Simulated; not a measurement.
CH$_{4}$BrFGe: single-point calculation

- system: CH$_{4}$BrFGe
- method: RKS r2SCAN0/STO-3G

The geometry comes from this level: PBE0-D4/def2-TZVP. Figures and captions count atoms from 1; the log counts them from 0 in places.

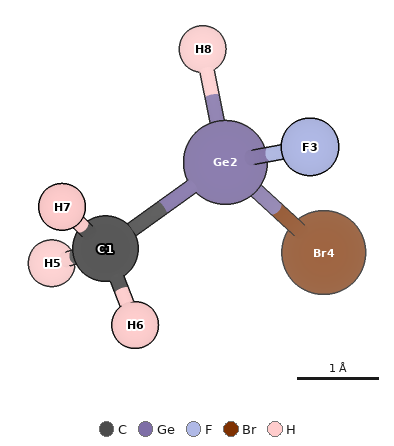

Figure 1. The input geometry (ball-and-stick view, seen at a tilt; atoms are numbered from 1 in the order of the input). Sticks mark near contacts. Bond lengths as drawn: Br–Ge 2.30 Å, C–Ge 1.93 Å, C–H 1.09 Å, F–Ge 1.74 Å and Ge–H 1.53 Å.

### Input
```yaml
crystal:
  periodic: [false, false, false]
  atoms:
    - {symbol: C, position_ang: [-0.256045, 1.027943, 0.186641]}
    - {symbol: Ge, position_ang: [0.350209, -0.747887, -0.256469]}
    - {symbol: F, position_ang: [1.380086, -1.282622, 1.035338]}
    - {symbol: Br, position_ang: [-1.423982, -2.207138, -0.293951]}
    - {symbol: H, position_ang: [-0.941145, 1.389168, -0.580729]}
    - {symbol: H, position_ang: [-0.772364, 0.999656, 1.145913]}
    - {symbol: H, position_ang: [0.601270, 1.699099, 0.254957]}
    - {symbol: H, position_ang: [1.153970, -0.935220, -1.547499]}
basis:
  gaussian: {orbitals: STO-3G}
hamiltonian: {xc: {name: r2SCAN0}}
output: {forces: true}
```

Launch command:
```bash
dft run in.yaml --threads 4 --pin off --events-out ev --progress --plain --max-ram 10444MiB
```

### Log
```
Functional definition: r2SCAN0
  name "r2SCAN0"
  cite "Bursch, Neugebauer, Ehlert & Grimme, J. Chem. Phys. 156, 134105 (2022) doi:10.1063/5.0086040"
  cite "Furness, Kaplan, Ning, Perdew & Sun, J. Phys. Chem. Lett. 11, 8208 (2020) doi:10.1021/acs.jpclett.0c02405"
  cite "Furness, Kaplan, Ning, Perdew & Sun, J. Phys. Chem. Lett. 11, 9248 (2020) doi:10.1021/acs.jpclett.0c03077"
  parent r2scan
  parameter a = 0.25
  parameter k0 = 0.174
  parameter k1 = 0.065
  parameter a1 = 4.9479
  exchange = (1 - a)*r2scan_x(k0 = k0, k1 = k1, a1 = a1) + a*exact_x
  correlation = r2scan_c
559 factors; integrals over basis functions are off by at most 2.8e-5 eV
mean field evaluation 1: about -128919.9462 eV, gradient 2.2e1 eV
mean field evaluation 2: about -128920.3291 eV, gradient 2.1e1 eV
mean field evaluation 4: about -128921.9289 eV, gradient 4.7e-1 eV
mean field evaluation 8: about -128921.8995 eV, gradient 6.3e-3 eV
mean field -128921.89952740 eV, -4737.7924212298 hartree, gradient 1.1e-5 eV, S^2 0.000000; 0 other end points of the search recorded, 0 dependent functions left out
the calculation of the forces begins
reference -128921.89953141 eV, -4737.7924213773 hartree; 43, 43 occupied and 7, 7 virtual orbitals, 559 factors
Total energy: -128921.89953141 eV, -4737.7924213773 hartree
Atom 0 at    -0.256045     1.027943     0.186641 Å, force     0.481355    -1.532719    -0.534198 eV/Å
Atom 1 at     0.350209    -0.747887    -0.256469 Å, force     1.144187    -0.121038    -0.174281 eV/Å
Atom 2 at     1.380086    -1.282622     1.035338 Å, force    -0.802974     0.385962    -0.951374 eV/Å
Atom 3 at    -1.423982    -2.207138    -0.293951 Å, force     0.437458     0.407936    -0.015582 eV/Å
Atom 4 at    -0.941145     1.389168    -0.580729 Å, force     0.021575     0.179233     0.149842 eV/Å
Atom 5 at    -0.772364     0.999656     1.145913 Å, force    -0.013776     0.208365    -0.039776 eV/Å
Atom 6 at     0.601270     1.699099     0.254957 Å, force    -0.170484     0.110229     0.032992 eV/Å
Atom 7 at     1.153970    -0.935220    -1.547499 Å, force    -1.097341     0.362033     1.532375 eV/Å
Dipole moment:     0.207573     0.409371    -0.123756 e Å
```

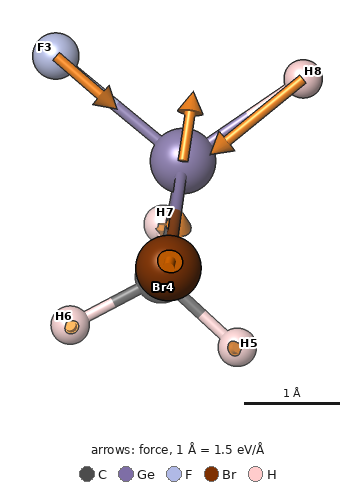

Figure 2. Forces on the atoms as orange arrows (ball-and-stick view, seen at an oblique angle; atoms are numbered from 1 in the order of the input). The largest act on H8 (1.92 eV/Å); C1 (1.69 eV/Å); F3 (1.30 eV/Å); Ge2 (1.16 eV/Å), among others. The geometry is not a stationary point of this energy.

### Summary

```json
{"quantity": "outcome", "value": "converged"}
{"quantity": "total energy", "value": "−128921.8995 eV"}
{"quantity": "SCF solution under orbital rotations", "value": "stable"}
{"quantity": "largest force (length of the vector)", "value": "1.919 eV/Å"}
{"quantity": "dipole moment", "value": "2.28 D"}
{"quantity": "hardware", "value": "4 threads of Arm Neoverse V2, 23 GiB of memory available, shared host"}
{"quantity": "wall time", "value": "1.1 s (CPU time 3.8 s)"}
{"quantity": "peak memory", "value": "0.42 GiB"}
```
